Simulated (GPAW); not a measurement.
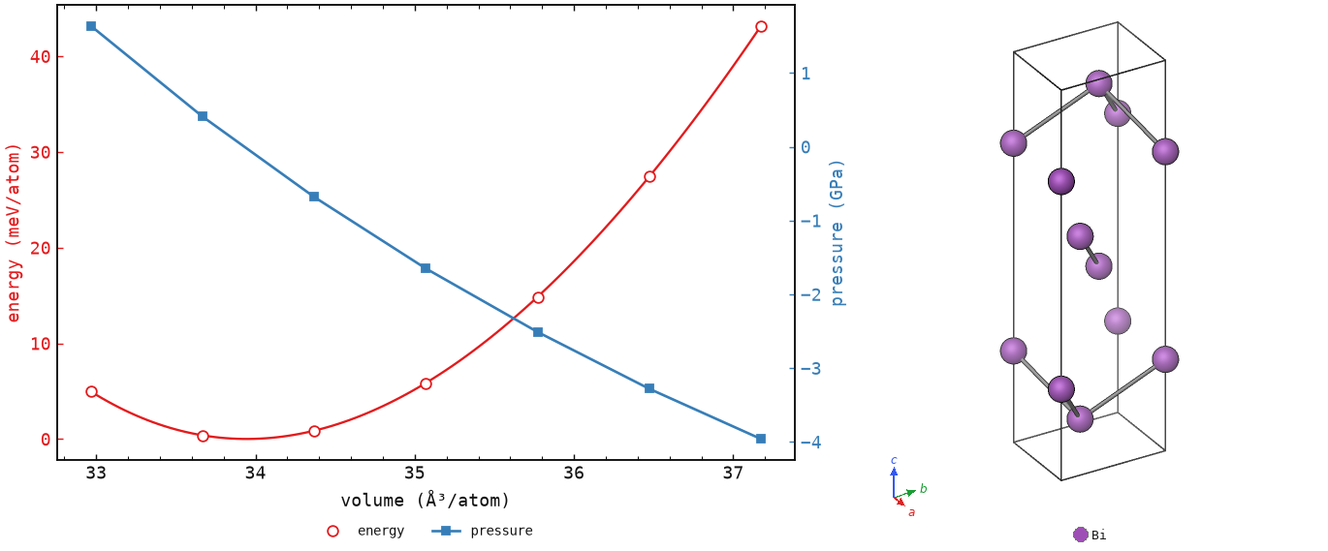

How it was computed, with GPAW 26.7.0: PAW DFT in plane waves, on a grid or in atomic orbitals, no spin polarisation; energies at scaled volumes of the given cell, shape and fractions fixed, counted from the fit's minimum, third-order Birch-Murnaghan fit. Level: LDA.

- k mesh: 6×6×6
- occupations: Fermi–Dirac
- smearing width: 0.05 eV
- potentials: GPAW PAW data sets (gpaw data 1.2.1)
- wave cutoff: 600 eV
- program settings: basis pw

Cell as given: a = 4.729 Å, b = 4.729 Å, c = 4.729 Å, α = 57.30°, β = 57.30°, γ = 57.30°; 2 atoms.

**Figure.** Energy and pressure against volume for Bi, space group R-3m (No. 166). The conventional cell is drawn beside the plot.

A third-order Birch–Murnaghan fit gives V0 = 33.94 Å³/atom, B0 = 53.4 GPa and B′ = 4.7. The energy is 4.96 meV/atom at volume 32.97 Å³/atom and 43.19 meV/atom at 37.17 Å³/atom; the lowest computed point is at volume 33.67 Å³/atom (0.38 meV/atom). The pressure falls from 1.64 GPa at volume 32.97 Å³/atom to −3.96 GPa at 37.17 Å³/atom, and changes sign near 33.93 Å³/atom.

Keep in mind: spin-orbit coupling left out, heavy elements; shape and atomic fractions are frozen while scaling, which makes layered, chain and framework solids too stiff.

Input of the run:
```
from ase import Atoms
from ase.eos import EquationOfState
from ase.io import Trajectory
from ase.units import GPa
from gpaw import GPAW, PW

atoms = Atoms(['Bi', 'Bi'],
              cell=[[2.2675, 1.3091417354, 3.938],
                    [-2.2675, 1.3091417354, 3.938],
                    [0.0, -2.6182834708, 3.938]],
              scaled_positions=[[0.766, 0.766, 0.766],
                                [0.234, 0.234, 0.234]],
              pbc=True)

traj = Trajectory('eos.traj', 'w')
volumes, energies = [], []
for x in [0.94, 0.96, 0.98, 1.0, 1.02, 1.04, 1.06]:
    a = atoms.copy()
    a.set_cell(atoms.cell * x**(1 / 3), scale_atoms=True)
    calc = GPAW(mode=PW(600),
                xc='LDA',
                kpts={'size': (6, 6, 6), 'gamma': True},
                occupations={'name': 'fermi-dirac', 'width': 0.05},
                nbands=25,
                convergence={'density': 1e-05, 'energy': 1e-05},
                maxiter=150,
                txt=f'eos-{x:.2f}.txt')
    a.calc = calc
    energies.append(a.get_potential_energy(force_consistent=True))
    volumes.append(a.get_volume())
    p = -a.get_stress()[:3].mean() / GPa
    calc.write(f'eos-{x:.2f}.gpw')
    traj.write(a)
    print(f'{x:.2f} {volumes[-1]:10.4f} A^3 {energies[-1]:14.6f} eV {p:9.3f} GPa', flush=True)

v0, e0, B = EquationOfState(volumes, energies, eos='birchmurnaghan').fit()
print(f'V0 = {v0:.4f} A^3, E0 = {e0:.6f} eV, B0 = {B / GPa:.2f} GPa')
```

Command:
```bash
OMP_NUM_THREADS=1 python run.py
```

Timing: the LDA equation of state behind this (2 atoms in its input) took 4.8 min of wall time on one thread of AMD EPYC 7R43 (Zen 3). The host was shared with other jobs, which can slow a run.
